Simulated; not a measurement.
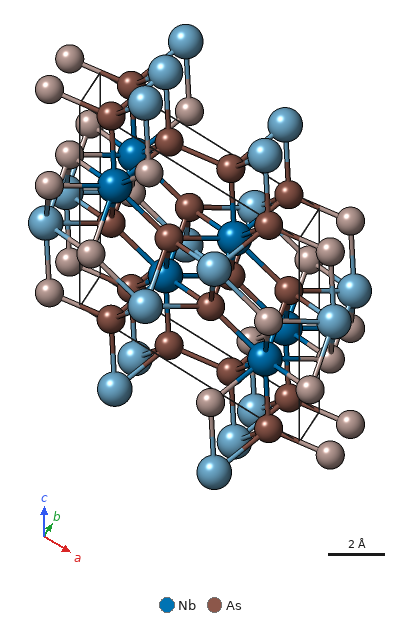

Figure 1. The input geometry (ball-and-stick view of the cell 2 times as large as that of the calculation, set on its symmetry axes, seen slightly off an axis; neighbours outside the cell are drawn fainter).

**Wannier-function calculation of NbAs$_{2}$**

NbAs$_{2}$ (6 atoms in the cell), computed with maximally localised Wannier functions of PBE bands, plane waves, PAW, no spin polarisation.

The structure derives from an entry of the Crystallography Open Database. The geometry comes from this level: r2SCAN. It belongs to a series of runs on one base structure; here: anion s p.

Input file:
```yaml
crystal:
  lattice:
    - [4.686983256, -1.7089677038, -0.0069353076]
    - [4.686983256, 1.7089677038, -0.0069353076]
    - [-3.8492513961, 0.0, 6.8288687185]
  atoms:
    - { symbol: Nb, position: [0.8241905297, 0.8608571964, 0.3034201964] }
    - { symbol: Nb, position: [0.1391428036, 0.1758094703, 0.6965798036] }
    - { symbol: As, position: [0.1222201329, 0.1588867995, 0.0287382004] }
    - { symbol: As, position: [0.8411132005, 0.8777798671, 0.9712617996] }
    - { symbol: As, position: [0.5764049111, 0.6130715778, 0.3949048702] }
    - { symbol: As, position: [0.3869284222, 0.4235950889, 0.6050951298] }
kpoints:
  mp_grid: { grid: [6, 6, 4] }
  band_path:
    path:
      - [[0.0, 0.0, 0.0], [-0.2938703742831, 0.2938703742831, -8.1903739484e-23]]
      - [[-0.7061296257169, -0.2938703742831, -1.527843297921e-16], [-0.5, -0.5, -1.527843297921e-16], [0.0, 0.0, 0.0], [-0.5, -0.5, 0.5], [-0.7319573649883, -0.2680426350117, 0.5]]
      - [[-0.2680426350117, 0.2680426350117, 0.5], [-3.469232625708e-20, -3.469232625708e-20, 0.5], [0.0, 0.0, 0.0]]
      - [[-0.5, -2.997548890359e-18, 0.5], [0.0, 0.0, 0.0], [-0.5, 3.145630617094e-18, -7.639216489606e-17]]
    npoints: 10
hamiltonian:
  xc: pbe
scf:
  occupations: { method: fermi_dirac, width: 0.02 }
  n_extra_bands: 6
output:
  forces: false
  stress: false
  eigenvalues: true
  wannier:
    kmesh: [4, 4, 2]
    projections: [{ species: As, l: s, shell: 4 }, { species: As, l: p, shell: 4 }]
    minimise: true
    write_hr: true
    conv_tol: 1.0e-08
    max_iter: 3000
  write_density: true
  write_potential: true
  elf: true
  volumetric_format: npy
```

File wannier.win:
```
! dft wannier90 interface
! projections by site (counted from 0) and shell: 2 4S, 3 4S, 4 4S, 5 4S, 2 4P, 3 4P, 4 4P, 5 4P
! states of the run's bands (counted from 1): 29-32, combinations of 33-54
! their least projectability: 0.5430
num_bands = 16
num_wann  = 16
num_iter  = 2000
conv_tol = 1e-8
conv_window = 5
guiding_centres = true
shell_list = 1 2 4 3
write_hr = true

begin unit_cell_cart
Ang
              4.686983256            -1.7089677038            -0.0069353076
              4.686983256             1.7089677038            -0.0069353076
            -3.8492513961                      0.0             6.8288687185
end unit_cell_cart

begin atoms_frac
Nb        0.8241905297166667       0.8608571963833334             0.3034201964
Nb       0.13914280361666667      0.17580947028333332             0.6965798036
As       0.12222013286666664      0.15888679953333332             0.0287382004
As        0.8411132004666666       0.8777798671333333             0.9712617996
As        0.5764049111166667       0.6130715777833333             0.3949048702
As        0.3869284222166667      0.42359508888333336             0.6050951298
end atoms_frac

mp_grid = 4 4 2
```

Run on 2 threads of AMD EPYC (Zen 3), 144 GiB of memory available, shared host.

Run as:
```bash
dft run input.yaml --threads 2 --pin off --max-ram 20275MiB --backend cpu --events-out ev --progress --plain --runs-dir out
```

What the program printed:
```
scf.n_extra_bands = 6 over 43 filled bands (N_el = 86.0): the run solves 49 bands
Engine: dft, x86_64-unknown-linux-gnu
Pseudopotentials: kind: paw
Pseudopotential: Nb, paw, valence charge 13, recommended cutoff 420 eV (normal), Nb.paw
Pseudopotential: As, paw, valence charge 15, recommended cutoff 420 eV (normal), As.paw
Functional definition: PBE
  parameter kappa = 0.804
  parameter beta = 0.06672455060314922
  exchange = pbe_x(kappa = kappa, mu = beta*pi^2/3)
  correlation = pbe_c(beta = beta)
Crystal: 6 atoms, lattice volume = 109.306 Å³
Basis set: ecut = 420 eV, 2153 PW (Γ)
Bands: 49, of which v1, the nominal top of the filled ones, is band 43 counted from 1 (42 counted from 0)
Symmetry: 4 space group operations
Space group: C2/m (ITA 12), of the structure as read, at distance tolerance 4.8e-5 Å
k-points: 47 of 144
Non-local potential: Nb, projectors of the file, l = 0: 3, l = 1: 2, l = 2: 2, l = 3: 1
Non-local potential: As, projectors of the file, l = 0: 2, l = 1: 2, l = 2: 3, l = 3: 1
PAW form: soft (Blöchl's): semilocal exchange-correlation on the pseudo side does not see the compensation charge
PAW one-centre angular grid: Nb, 590 points (default); XC on 64 Gauss nodes
PAW one-centre angular grid: As, 590 points (default); XC on 64 Gauss nodes
Initial density: superposition of atomic densities (neutral atoms: chi_scale 0, normalization atom), corrected by the library's trained network
Initial wavefunctions: pseudopotential atomic-orbital guess
Functional: x = pbe(κ = 0.804, μ = 0.2195149727645171), c = pbe(β = 0.06672455060314922)
SCF iter   1: F=—  HF=-28532.323591 eV  |F-HF|=—  |Δ(HF+E_count)|=         —  Δρ=4.83e-3  dr2=1.20e-2  ethr=1.77e-3  ⟨swp⟩=6.2  Hψ=8538  notcnv=0
preconditioner: auto → Resta (q_TF=auto, 2.621 Å⁻¹)  ε∞=8.9  [insulator: Δε(μ)=0.111 eV  Ē_g=6.912 eV  σ=0.020 eV  W_gap=0.85  n_scr=30 (ndim 8)  ℏωp=19.5 eV  f_vac=0.000  D(μ)=0.71/eV (n_scr^D=2)  ε∞_Penn≈8.9]
SCF iter   2: F=—  HF=-28532.327216 eV  |F-HF|=—  |Δ(HF+E_count)|=   3.62e-3  Δρ=2.82e-3  dr2=4.17e-3  ethr=1.40e-5  ⟨swp⟩=2.0  Hψ=3057  notcnv=0  defer=67
SCF iter   3: F=—  HF=-28532.329490 eV  |F-HF|=—  |Δ(HF+E_count)|=   2.27e-3  Δρ=2.90e-4  dr2=8.33e-5  ethr=4.85e-6  ⟨swp⟩=2.2  Hψ=3637  notcnv=0  defer=67
SCF iter   4: F=—  HF=-28532.329478 eV  |F-HF|=—  |Δ(HF+E_count)|=   1.16e-5  Δρ=1.66e-4  dr2=2.11e-5  ethr=9.68e-8  ⟨swp⟩=2.0  Hψ=4161  notcnv=0  defer=67
SCF iter   5: F=—  HF=-28532.329488 eV  |F-HF|=—  |Δ(HF+E_count)|=   1.04e-5  Δρ=3.52e-5  dr2=1.17e-6  ethr=2.46e-8  ⟨swp⟩=2.0  Hψ=4161  notcnv=0  defer=67
SCF iter   6: F=—  HF=-28532.329488 eV  |F-HF|=—  |Δ(HF+E_count)|=   5.06e-7  Δρ=1.09e-5  dr2=1.62e-7  ethr=1.36e-9  ⟨swp⟩=2.0  Hψ=4162  notcnv=0  defer=67
SCF iter   7: F=-28532.329488 eV  HF=-28532.329488 eV  |F-HF|=3.49e-8  |Δ(HF+E_count)|=   6.00e-8  Δρ=3.67e-6  dr2=1.74e-8  ethr=1.16e-10  ⟨swp⟩=6.8  Hψ=6127  notcnv=0
SCF 1 converged in 7 iterations: F = -28532.329488 eV  dr2 = 1.74e-8
  greatest PAW one-centre occupation: 0.999 electrons in one spin orbital (limit 2), on the As atom at site 3 (counted from 0), in its partial waves of l = 2
NSCF: frozen V_eff on 94 k-points
NSCF: frozen V_eff on 16 k-points
the Wannier pass solved 16 of the 32 points of its mesh, and has the states at the others by symmetry: states obtained by the crystal's operations at points that were solved too leave a residual of 3.17e-13 eV (read by the count's bands and the next), within 1.67e-5 eV
NSCF: frozen V_eff on 16 k-points
the Wannier pass solved 16 of the 32 points of its mesh, and has the states at the others by symmetry: states obtained by the crystal's operations at points that were solved too leave a residual of 2.65e-13 eV (read by the count's bands and the next), within 1.67e-5 eV
SCF converged after 7 iterations
Free energy (F): -28532.329488 eV
Harris-Foulkes:  -28532.329488 eV  (|F-HF|=3.49e-8)
Internal energy: -28532.328427 eV  (E = F + TS)
E sigma→0 (E₀):  -28532.328957 eV
Entropy (-TS):   -0.001061 eV (-0.177 meV/atom)
Fermi energy:    14.401960 eV
--- Per-component energies (eV) ---
  E_band       = -916.354337
  E_kinetic    = 1204.311794
  E_local      = -7433.504959  (includes V_loc(G=0)·N_el)
  E_nonlocal   = -2442.324646
  E_hartree    = 3895.546578
  E_xc         = -670.658040
  E_vxc        = -746.931056  (∫ρ·V_xc dr)
  E_paw        = -13488.980343  (= ΣΔE_a)
  E_vpaw       = 711.000403  (= ΣTr[D̂ρ^β])
  E_aug_tail   = 0.000047  (compensation charges beyond the density's cutoff)
  E_ewald      = -9596.718857
  E_smearing   = -0.001061  (= −TS)
  E_closure    = 0.000000  (closes the sum)
  Σ components = -28532.329488   (vs F -28532.329488, Δ=0.00e0)
--- Band table (eV; the first three rows and the last of 47) ---
  k-point 0: bands = ["-40.5520", "-40.5247", "-21.2019", "-21.1430", "-21.1376", "-21.1210", "-21.0920", "-21.0611", "-21.0463", "-21.0461", "-21.0389", "-21.0160", "-20.9164", "-20.9044", "-20.9008", "-20.8987", "-20.8852", "-20.8757", "-20.8744", "-20.8741", "-20.8676", "-20.8532", "-16.7908", "-16.6754", "-16.6469", "-16.5789", "-16.5506", "-16.4774", "0.7226", "2.5597", "4.3747", "5.9216", "8.5616", "9.3895", "9.8205", "11.8370", "12.4522", "12.5608", "12.6415", "12.6765", "13.3645", "13.5297", "14.2089", "15.1850", "15.5610", "16.2794", "17.1943", "17.4247", "17.9062"]
  k-point 1: bands = ["-40.5519", "-40.5249", "-21.2019", "-21.1431", "-21.1376", "-21.1210", "-21.0920", "-21.0611", "-21.0463", "-21.0461", "-21.0389", "-21.0160", "-20.9163", "-20.9044", "-20.9008", "-20.8987", "-20.8852", "-20.8757", "-20.8744", "-20.8741", "-20.8676", "-20.8532", "-16.7822", "-16.6800", "-16.6455", "-16.5801", "-16.5493", "-16.4830", "0.8814", "2.2044", "4.5342", "5.9329", "8.7307", "9.6521", "9.8216", "11.7575", "11.9602", "12.3206", "12.7421", "12.7951", "13.5673", "13.5923", "13.7944", "15.2551", "15.8733", "15.9821", "17.1510", "17.1570", "17.8972"]
  k-point 2: bands = ["-40.5517", "-40.5250", "-21.2019", "-21.1431", "-21.1376", "-21.1211", "-21.0920", "-21.0611", "-21.0464", "-21.0461", "-21.0389", "-21.0160", "-20.9163", "-20.9044", "-20.9008", "-20.8987", "-20.8852", "-20.8758", "-20.8744", "-20.8740", "-20.8676", "-20.8532", "-16.7727", "-16.6855", "-16.6441", "-16.5813", "-16.5482", "-16.4888", "1.1498", "1.7778", "4.6512", "5.9402", "9.0722", "9.5066", "10.2953", "10.9704", "12.3163", "12.4012", "12.4601", "12.6724", "13.1299", "13.9176", "14.2017", "14.4292", "16.3987", "16.5219", "16.5657", "17.0972", "17.5743"]
  k-point 46: bands = ["-40.5516", "-40.5248", "-21.2099", "-21.1769", "-21.1114", "-21.1029", "-21.0819", "-21.0746", "-21.0503", "-21.0427", "-21.0287", "-21.0238", "-20.9134", "-20.9063", "-20.9017", "-20.8986", "-20.8844", "-20.8783", "-20.8760", "-20.8751", "-20.8629", "-20.8525", "-16.7886", "-16.6981", "-16.6419", "-16.5824", "-16.5509", "-16.4788", "2.3397", "2.3832", "3.5077", "3.7744", "8.8651", "9.0416", "12.0543", "12.5103", "12.5387", "12.6219", "12.7627", "13.5161", "13.6781", "13.7518", "14.4648", "14.9328", "15.5879", "15.8087", "16.3665", "17.3059", "17.3831"]
Wannier search: line search 1 of at most 3000: gauge-dependent spread (as the search counts it) 11.3822530 Å², largest recent change 1.5e0 Å² and fall left 1.1e-2 Å² against conv_tol 1.0e-8 Å², 0 stops escaped
WARN: [file] 56 periodic images of 56 elements of H(R) lie 4.88e-4 to 1.95e-3 Å beyond their element's nearest image, near the 9.77e-4 Å window within which an element is shared among its images; whether they share it moves the interpolated H(k) by 8.2e-2 eV (Frobenius norm, root mean square over the Brillouin zone); at the model's own mesh points H(k) does not change
```

File v_z.tsv:
```
# z_ang	v_es[eV]	v_tot[eV]
# format = dft-planar-average/11
# xc	pbe
# density_cutoff_ev	1680
# datasets	Nb=:simpson_from_first_knot:soft	As=:simpson_from_first_knot:soft
# lattice	4.686983256	-1.708967704	-0.006935308
# lattice	4.686983256	1.708967704	-0.006935308
# lattice	-3.849251396	0.000000000	6.828868718
# sites	6
# site	41	6.729849863	0.062662149	2.060330363
# site	41	-1.205134747	0.062662149	4.754667740
# site	33	1.206922927	0.062662149	0.194299835
# site	33	4.317792189	0.062662149	6.620698269
# site	33	4.054968264	0.062662149	2.688504130
# site	33	1.469746852	0.062662149	4.126493974
0.000000	1.049070e1	-1.700504e0
0.145167	1.043327e1	-1.682479e0
0.290334	1.032245e1	-1.577783e0
0.435501	1.031337e1	-1.267068e0
0.580668	1.056680e1	-6.322529e-1
0.725835	1.112046e1	3.429595e-1
0.871002	1.184298e1	1.494629e0
1.016169	1.254778e1	2.580504e0
1.161336	1.309416e1	3.410680e0
1.306503	1.321722e1	3.656327e0
1.451670	1.260428e1	2.955750e0
1.596837	1.126874e1	1.334318e0
1.742004	9.472390e0	-8.932372e-1
1.887171	7.444207e0	-3.427543e0
2.032338	5.333805e0	-6.058218e0
2.177505	3.414650e0	-8.455086e0
2.322672	2.114969e0	-1.015116e1
2.467839	1.754586e0	-1.082524e1
2.613006	2.370500e0	-1.041497e1
2.758173	3.747052e0	-9.087468e0
2.903340	5.541289e0	-7.172923e0
3.048507	7.382490e0	-5.072098e0
3.193674	8.945050e0	-3.170900e0
3.338840	1.001129e1	-1.754736e0
3.484007	1.052771e1	-9.350086e-1
3.629174	1.055533e1	-6.962257e-1
3.774341	1.032094e1	-8.266299e-1
3.919508	1.018535e1	-9.360093e-1
4.064675	1.032094e1	-8.266299e-1
4.209842	1.055533e1	-6.962257e-1
4.355009	1.052771e1	-9.350086e-1
4.500176	1.001129e1	-1.754736e0
4.645343	8.945050e0	-3.170900e0
4.790510	7.382490e0	-5.072098e0
4.935677	5.541289e0	-7.172923e0
5.080844	3.747052e0	-9.087468e0
5.226011	2.370500e0	-1.041497e1
5.371178	1.754586e0	-1.082524e1
5.516345	2.114969e0	-1.015116e1
5.661512	3.414650e0	-8.455086e0
5.806679	5.333805e0	-6.058218e0
5.951846	7.444207e0	-3.427543e0
6.097013	9.472390e0	-8.932372e-1
6.242180	1.126874e1	1.334318e0
6.387347	1.260428e1	2.955750e0
6.532514	1.321722e1	3.656327e0
6.677681	1.309416e1	3.410680e0
6.822848	1.254778e1	2.580504e0
6.968015	1.184298e1	1.494629e0
7.113182	1.112046e1	3.429595e-1
7.258349	1.056680e1	-6.322529e-1
7.403516	1.031337e1	-1.267068e0
7.548683	1.032245e1	-1.577783e0
7.693850	1.043327e1	-1.682479e0
```

File wannier.spreads.toml:
```
omega_i_ang2 = 29.985368648314733
omega_d_ang2 = 0.08307262697887267
omega_od_ang2 = 5.816376433993318
omega_total_ang2 = 35.88481770928692
least_projectability = 0.5429765695363052
b_vectors_match_mmn = true
n_iter = 54
converged = true
rejected_fitted_steps = 2

[[wannier]]
r = [4.711602432734403, 0.06266037250014007, 2.389870137426045]
spread = 1.919098257946409

[[wannier]]
r = [0.8131123283094864, 0.0626601490699293, 4.425127112161562]
spread = 1.9190982877776577

[[wannier]]
r = [1.4896173725867645, 0.06266166336344749, -0.44138887380847686]
spread = 1.959802700278991

[[wannier]]
r = [4.0350903556065045, 0.06266195584229638, 7.256384473741883]
spread = 1.9598073263306333

[[wannier]]
r = [1.9107994325463062, 0.5910882708275302, 4.251975062335177]
spread = 2.0500076466994663

[[wannier]]
r = [3.6139082847190425, 0.5910806070409835, 2.5630115835424916]
spread = 2.050008479348506

[[wannier]]
r = [3.613886969302921, -0.4657341798457916, 2.5629795406350997]
spread = 2.0500132224203185

[[wannier]]
r = [1.9108351922959446, -0.4657264908126963, 4.252030894348109]
spread = 2.0500141362088264

[[wannier]]
r = [4.024109208997605, 0.06264320275266626, 3.3740292127212217]
spread = 2.1427433413200063

[[wannier]]
r = [1.500606652001767, 0.06262921128100599, 3.440968754209186]
spread = 2.142743638039704

[[wannier]]
r = [0.9641707546148883, 0.590305073745163, 0.4261981735760877]
spread = 2.4922272985273484

[[wannier]]
r = [0.9641649252084347, -0.464976185728642, 0.42619524567426165]
spread = 2.4922431863188548

[[wannier]]
r = [4.560549817215102, -0.46497681233954946, 6.388808262359715]
spread = 2.492247183560565

[[wannier]]
r = [4.560550374200022, 0.5903010240096229, 6.3888086272468465]
spread = 2.492247311528594

[[wannier]]
r = [3.779965755818337, 0.06266241580914231, 6.150271444073713]
spread = 2.8362405815937706

[[wannier]]
r = [1.7447528506334167, 0.06265783240784356, 0.6647156197739935]
spread = 2.836275111387218

[[curvature_check]]
after_line_search = 25
omega_tilde_before_ang2 = 6.6594850211168115
krylov_steps = 55
lowest_ritz_value_ang2 = -0.9809861376554326
residual_ang2 = 1.8081821357854075e-17
settled = true
first_negative_step = 3
curvature_along_ang2 = -0.9808289980647783
angle_rad = 0.6416610957360502
omega_tilde_after_ang2 = 6.478937500037736
outcome = "escaped"

[[curvature_check]]
after_line_search = 54
omega_tilde_before_ang2 = 5.899449060972191
krylov_steps = 41
lowest_ritz_value_ang2 = 0.07374569519678849
residual_ang2 = 5.458821101668851e-10
settled = true
outcome = "no-negative-curvature"
```

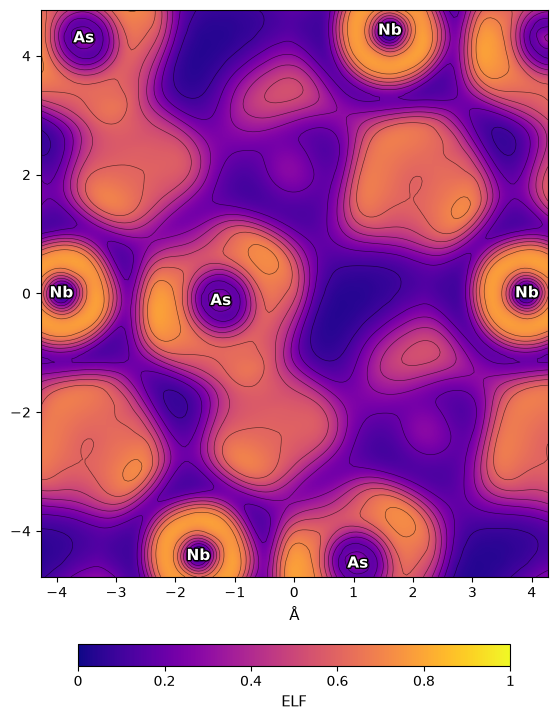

Figure 2. Electron localisation function on the (11̄0) plane of the conventional cell. Atoms in the plane: Nb and As. Nb–As (2.69 Å): the ELF is about 0.55 at the midpoint. The strong features right at Nb lie inside the PAW spheres (semicore, d or f shells) and say nothing about bonding. In a PAW calculation such maps are meaningful between the atoms, not at the nuclei.

Results in brief:

| quantity | value |
| --- | --- |
| outcome | converged |
| space group (tolerance 0.01 Å) | C2/m (12) |
| electrons treated | 86 |
| free energy | −28532.3295 eV |
| total spread of the Wannier functions | 35.885 Å² |
| Fermi energy | 14.402 eV |
| band gap | none (metallic) |
| wall time | 14 s (CPU time 27 s) |
| peak memory | 0.82 GiB |
